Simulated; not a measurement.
# Geometry relaxation, with input and output: Be$_{5}$Au (part 1 of 2)

Be$_{5}$Au (Imm2, 6 atoms in the cell), computed with DFT PBEsol, scalar-relativistic, plane waves, PAW, no spin polarisation.

The structure derives from an entry of the Crystallography Open Database. It belongs to a series of runs on one base structure; here: uniaxial strain along c, a, b and atoms relaxed: -2.0 %.

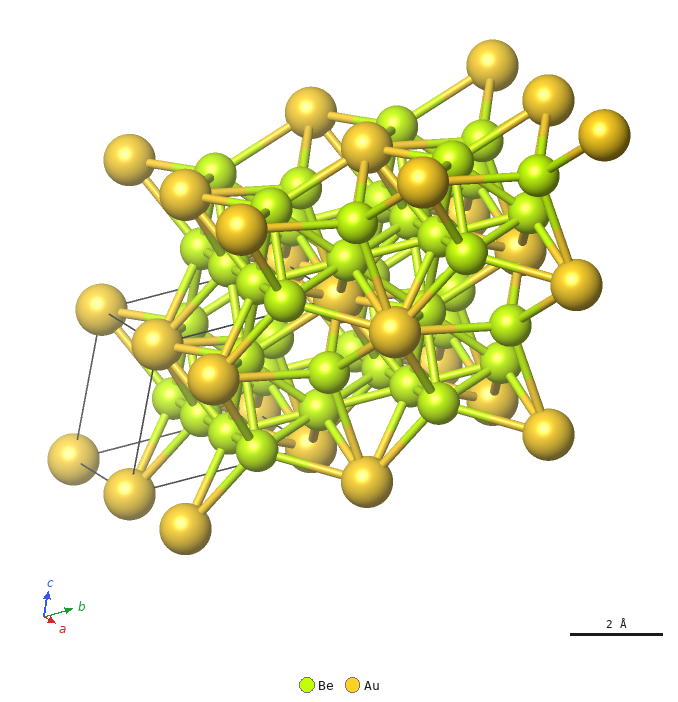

**Figure 1.** The structure as given in the input (ball-and-stick view of the reduced cell, repeated 2 × 2 × 2, seen slightly off an axis). An atom can appear more than once, as a periodic image.

### Summary

- outcome: converged
- space group (tolerance 0.01 Å): Imm2 (44)
- electrons treated: 29
- free energy: −13459.5414 eV
- Fermi energy: 13.103 eV
- gap on the k-point mesh: none (metallic)
- pressure: 2.01 GPa
- final volume: 55.25 Å³
- largest force (length of the vector) at the end: 0.002 eV/Å
- final cell: a = 4.283 Å, b = 4.283 Å, c = 4.208 Å, α = 60.62°, β = 60.62°, γ = 60.41°
- hardware: 1 thread of Arm Neoverse V2, 24 GiB of memory available, shared host
- wall time: 1.8 min
- peak memory: 0.62 GiB

### Notes

Spin–orbit coupling is left out, which matters for Au.

### Input
```yaml
crystal:
  lattice:
    - [-0.0379510615, 3.0133142817, 3.0512653432]
    - [3.0133142817, -0.0379510615, 3.0512653432]
    - [2.9753632202, 2.9753632202, 0.0]
  atoms:
    - { symbol: Be, position: [0.375690777, 0.8742355457, 0.3750506256] }
    - { symbol: Be, position: [0.3753532647, 0.3753532647, 0.8741146732] }
    - { symbol: Be, position: [0.3753493312, 0.3753493312, 0.3751979988] }
    - { symbol: Be, position: [0.8742355457, 0.375690777, 0.3750506256] }
    - { symbol: Be, position: [0.7500815314, 0.7500815314, 0.7499171686] }
    - { symbol: Au, position: [-0.0007104499, -0.0007104499, 0.000668908] }
basis:
  ecutwfc: 420
kpoints:
  mp_grid: { grid: [10, 10, 10] }
hamiltonian:
  xc: pbesol
scf:
  occupations: { method: gaussian, width: 0.1 }
output:
  forces: true
  stress: true
  eigenvalues: true
  write_density: true
  write_potential: true
  elf: true
  volumetric_format: npy
relax:
  adjacent_minimum: "off"
  f_tol: 0.008
  max_steps: 40
  cell: { stress_tol: 0.015, fix: [c, angles] }
```

Launch command:
```bash
dft run input.yaml --threads 1 --pin off --max-ram 2560MiB --backend cpu --events-out ev --progress --plain --runs-dir out
```

### What the program printed
```
Engine: dft, aarch64-unknown-linux-gnu
Pseudopotentials: kind: paw
Pseudopotential: Be, paw, valence charge 2, recommended cutoff 420 eV (normal), Be.paw
Pseudopotential: Au, paw, valence charge 19, recommended cutoff 420 eV (normal), Au.paw
Functional definition: PBEsol
  exchange = pbesol_x
  correlation = pbesol_c
Crystal: 6 atoms, lattice volume = 55.403 Å³
Basis set: ecut = 420 eV, 1059 PW (Γ), exchange–correlation on 60×60×60 points (8 copies of the dense FFT grid, shifted against one another)
Bands: 21, of which v1, the nominal top of the filled ones, is band 15 counted from 1 (14 counted from 0)
Symmetry: 2 space group operations
Space group: Cm (ITA 8), of the structure as read, at distance tolerance 3.8e-5 Å
k-points: 282 of 1000 (time reversal used)
Non-local potential: Be, projectors of the file, l = 0: 2, l = 1: 2, l = 2: 1
Non-local potential: Au, projectors of the file, l = 0: 3, l = 1: 2, l = 2: 2, l = 3: 1
PAW form: soft (Blöchl's): semilocal exchange-correlation on the pseudo side does not see the compensation charge
PAW frozen core: Be, regenerated for the run's functional, and the local potential with it (the file was generated under x = pbe(κ = 0.804, μ = 0.2195149727645171), c = pbe(β = 0.06672455060314922))
PAW frozen core: Au, regenerated for the run's functional, and the local potential with it (the file was generated under x = pbe(κ = 0.804, μ = 0.2195149727645171), c = pbe(β = 0.06672455060314922))
PAW one-centre angular grid: Be, 110 points (default); XC on 64 Gauss nodes
PAW one-centre angular grid: Au, 590 points (default); XC on 64 Gauss nodes
Initial density: superposition of atomic densities (neutral atoms: chi_scale 0, normalization atom), corrected by the library's trained network
Initial wavefunctions: pseudopotential atomic-orbital guess
Functional: x = pbesol(κ = 0.804, μ = 0.12345679012345678), c = pbesol(β = 0.046)
SCF iter   1: F=—  HF=-13459.541704 eV  |F-HF|=—  |Δ(HF+E_count)|=         —  Δρ=2.02e-3  dr2=1.59e-3  ethr=1.77e-3  ⟨swp⟩=5.2  Hψ=28495  notcnv=0
preconditioner: auto → Kerker (q_TF=auto, 2.449 Å⁻¹)  [metal: Δε(μ)=0.029 eV  Ē_g=10.296 eV  σ=0.100 eV  W_gap=0.16  n_scr=14 (ndim 8)  ℏωp=22.9 eV  f_vac=0.000  D(μ)=1.20/eV (n_scr^D=8)]
SCF iter   2: F=—  HF=-13459.541270 eV  |F-HF|=—  |Δ(HF+E_count)|=   4.34e-4  Δρ=1.15e-3  dr2=6.24e-4  ethr=5.49e-6  ⟨swp⟩=1.6  Hψ=8965  notcnv=0
SCF iter   3: F=—  HF=-13459.540974 eV  |F-HF|=—  |Δ(HF+E_count)|=   2.96e-4  Δρ=1.02e-4  dr2=7.05e-6  ethr=2.15e-6  ⟨swp⟩=2.2  Hψ=8305  notcnv=0
SCF iter   4: F=—  HF=-13459.540958 eV  |F-HF|=—  |Δ(HF+E_count)|=   1.58e-5  Δρ=2.37e-5  dr2=2.41e-7  ethr=2.43e-8  ⟨swp⟩=2.6  Hψ=8921  notcnv=0
iter 5 did not close the SCF: its close was put off for the readings that it lacked (scf_convergence_deferred on its scf_iter line)
SCF iter   5: F=-13459.540958 eV  HF=-13459.540958 eV  |F-HF|=3.92e-9  |Δ(HF+E_count)|=   5.76e-8  Δρ=4.36e-6  dr2=8.37e-9  ethr=8.30e-10  ⟨swp⟩=2.6  Hψ=8969  notcnv=0
SCF iter   6: F=-13459.540958 eV  HF=-13459.540958 eV  |F-HF|=9.84e-10  |Δ(HF+E_count)|=   1.07e-9  Δρ=1.31e-6  dr2=1.19e-9  ethr=2.89e-11  ⟨swp⟩=7.8  Hψ=34032  notcnv=0
SCF 1 converged in 6 iterations: F = -13459.540958 eV  dr2 = 1.19e-9
  greatest PAW one-centre occupation: 1.001 electrons in one spin orbital (limit 2), on the Au atom at site 5 (counted from 0), in its partial waves of l = 0
relax step   1: F+E_penalty+E_count = -13459.54095828 eV  Δ(F+E_penalty+E_count) = +0.000e0 eV  max|allowed force component| = 4.867e-2 eV/Å  Δτ_max = 0.0000 Å  P = +1.606 GPa  Ω = 55.403 Å³  fix = [c, alpha, beta, gamma]  reactions: c +5.863 GPa; alpha -0.226, beta -0.226, gamma +0.253 GPa/rad  (6 SCF iters, dr2 threshold 1.00e-7 eV, accepted)
Crystal: 6 atoms, lattice volume = 55.265 Å³
Initial density: handed on by an earlier stage of this run
Initial wavefunctions: those handed on with the density
iter 1 solved again at ethr=1.57e-6 eV; its pass at ethr=3.10e-3 eV (dr2=4.56e-4 eV) is discarded
SCF iter   1: F=—  HF=-13459.541554 eV  |F-HF|=—  |Δ(HF+E_count)|=         —  Δρ=7.21e-4  dr2=4.87e-4  ethr=1.57e-6  ⟨swp⟩=2.3  Hψ=30156  notcnv=0
preconditioner: auto → Kerker (q_TF=auto, 2.450 Å⁻¹)  [metal: Δε(μ)=0.024 eV  Ē_g=10.300 eV  σ=0.100 eV  W_gap=0.14  n_scr=14 (ndim 8)  ℏωp=22.9 eV  f_vac=0.000  D(μ)=1.20/eV (n_scr^D=8)]
SCF iter   2: F=—  HF=-13459.541435 eV  |F-HF|=—  |Δ(HF+E_count)|=   1.19e-4  Δρ=3.21e-4  dr2=7.52e-5  ethr=1.57e-6  ⟨swp⟩=2.2  Hψ=8222  notcnv=0
SCF iter   3: F=—  HF=-13459.541412 eV  |F-HF|=—  |Δ(HF+E_count)|=   2.24e-5  Δρ=1.17e-4  dr2=1.01e-5  ethr=2.59e-7  ⟨swp⟩=2.0  Hψ=8791  notcnv=0
SCF iter   4: F=-13459.541409 eV  HF=-13459.541409 eV  |F-HF|=1.05e-7  |Δ(HF+E_count)|=   3.53e-6  Δρ=1.72e-5  dr2=1.74e-7  ethr=2.07e-9  ⟨swp⟩=6.4  Hψ=36948  notcnv=0
SCF 2 converged in 4 iterations: F = -13459.541409 eV  dr2 = 1.74e-7
relax step   2: F+E_penalty+E_count = -13459.54140858 eV  Δ(F+E_penalty+E_count) = -4.503e-4 eV  max|allowed force component| = 1.267e-2 eV/Å  Δτ_max = 0.0032 Å  P = +1.975 GPa  Ω = 55.265 Å³  energy of the carried Pulay correction = +3.014e-5 eV  fix = [c, alpha, beta, gamma]  reactions: c +6.019 GPa; alpha -0.188, beta -0.188, gamma +0.268 GPa/rad  (4 SCF iters, dr2 threshold 6.00e-7 eV, accepted)
Crystal: 6 atoms, lattice volume = 55.251 Å³
iter 1 solved again at ethr=4.61e-8 eV; its pass at ethr=3.10e-3 eV (dr2=1.34e-5 eV) is discarded
SCF iter   1: F=—  HF=-13459.541445 eV  |F-HF|=—  |Δ(HF+E_count)|=         —  Δρ=1.60e-4  dr2=1.43e-5  ethr=4.61e-8  ⟨swp⟩=2.1  Hψ=29521  notcnv=0
preconditioner: auto → Kerker (q_TF=auto, 2.450 Å⁻¹)  [metal: Δε(μ)=0.024 eV  Ē_g=10.308 eV  σ=0.100 eV  W_gap=0.13  n_scr=14 (ndim 8)  ℏωp=22.9 eV  f_vac=0.000  D(μ)=1.19/eV (n_scr^D=8)]
SCF iter   2: F=—  HF=-13459.541434 eV  |F-HF|=—  |Δ(HF+E_count)|=   1.06e-5  Δρ=8.89e-5  dr2=4.45e-6  ethr=4.61e-8  ⟨swp⟩=1.0  Hψ=5922  notcnv=0
SCF iter   3: F=—  HF=-13459.541430 eV  |F-HF|=—  |Δ(HF+E_count)|=   4.46e-6  Δρ=1.74e-5  dr2=3.16e-7  ethr=1.54e-8  ⟨swp⟩=2.5  Hψ=8871  notcnv=0
SCF iter   4: F=—  HF=-13459.541430 eV  |F-HF|=—  |Δ(HF+E_count)|=   9.82e-8  Δρ=4.77e-6  dr2=1.59e-8  ethr=1.09e-9  ⟨swp⟩=2.7  Hψ=8585  notcnv=0
SCF iter   5: F=-13459.541430 eV  HF=-13459.541430 eV  |F-HF|=7.64e-11  |Δ(HF+E_count)|=   5.48e-9  Δρ=6.11e-7  dr2=1.62e-10  ethr=3.46e-11  ⟨swp⟩=6.9  Hψ=27636  notcnv=0
SCF 3 converged in 5 iterations: F = -13459.541430 eV  dr2 = 1.62e-10
relax step   3: F+E_penalty+E_count = -13459.54142984 eV  Δ(F+E_penalty+E_count) = -2.125e-5 eV  max|allowed force component| = 1.265e-3 eV/Å  Δτ_max = 0.0011 Å  P = +2.014 GPa  Ω = 55.251 Å³  energy of the carried Pulay correction = +3.326e-5 eV  fix = [c, alpha, beta, gamma]  reactions: c +6.023 GPa; alpha -0.182, beta -0.182, gamma +0.274 GPa/rad  (5 SCF iters, dr2 threshold 1.00e-8 eV, accepted)
Initial wavefunctions: pseudopotential atomic-orbital guess (no wavefunctions were taken with the density)
iter 1 solved again at ethr=5.72e-9 eV; its pass at ethr=3.10e-3 eV (dr2=1.66e-6 eV) is discarded
SCF iter   1: F=—  HF=-13459.541407 eV  |F-HF|=—  |Δ(HF+E_count)|=         —  Δρ=4.08e-6  dr2=1.49e-9  ethr=5.72e-9  ⟨swp⟩=3.8  Hψ=45108  notcnv=0
preconditioner: auto → Kerker (q_TF=auto, 2.450 Å⁻¹)  [metal: Δε(μ)=0.024 eV  Ē_g=10.309 eV  σ=0.100 eV  W_gap=0.13  n_scr=14 (ndim 8)  ℏωp=22.9 eV  f_vac=0.000  D(μ)=1.19/eV (n_scr^D=8)]
SCF iter   2: F=—  HF=-13459.541396 eV  |F-HF|=—  |Δ(HF+E_count)|=   1.07e-5  Δρ=2.11e-6  dr2=3.97e-10  ethr=5.13e-12  ⟨swp⟩=2.2  Hψ=10121  notcnv=0
SCF iter   3: F=—  HF=-13459.541396 eV  |F-HF|=—  |Δ(HF+E_count)|=  2.51e-10  Δρ=3.28e-7  dr2=1.20e-11  ethr=1.37e-12  ⟨swp⟩=2.1  Hψ=9969  notcnv=0
SCF iter   4: F=-13459.541396 eV  HF=-13459.541396 eV  |F-HF|=1.82e-12  |Δ(HF+E_count)|=  1.09e-11  Δρ=5.26e-8  dr2=1.27e-12  ethr=1.00e-12  ⟨swp⟩=5.0  Hψ=21310  notcnv=0
SCF 4 converged in 4 iterations: F = -13459.541396 eV  dr2 = 1.27e-12
relax step   4: F+E_penalty+E_count = -13459.54139640 eV  Δ(F+E_penalty+E_count) = +3.344e-5 eV  max|allowed force component| = 1.266e-3 eV/Å  Δτ_max = 0.0000 Å  P = +2.013 GPa  Ω = 55.251 Å³  fix = [c, alpha, beta, gamma]  reactions: c +6.022 GPa; alpha -0.182, beta -0.182, gamma +0.275 GPa/rad  stress off target by 9.44e-3 GPa on what of the cell is left free  SCF on the basis re-selected at this cell (its energy is not comparable with the rows above)  (4 SCF iters)
```

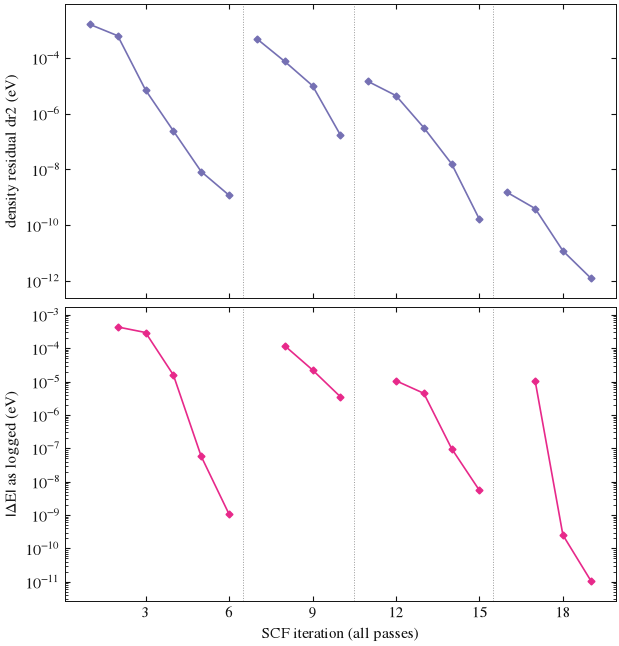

**Figure 2.** Convergence of the self-consistent field: density residual dr2 and size of the energy change against the SCF iteration. The dotted lines part the SCF passes of the relaxation: geometry steps, rejected trials and re-solves on a re-selected basis. The passes take 6, 4, 5 and 4 iterations.
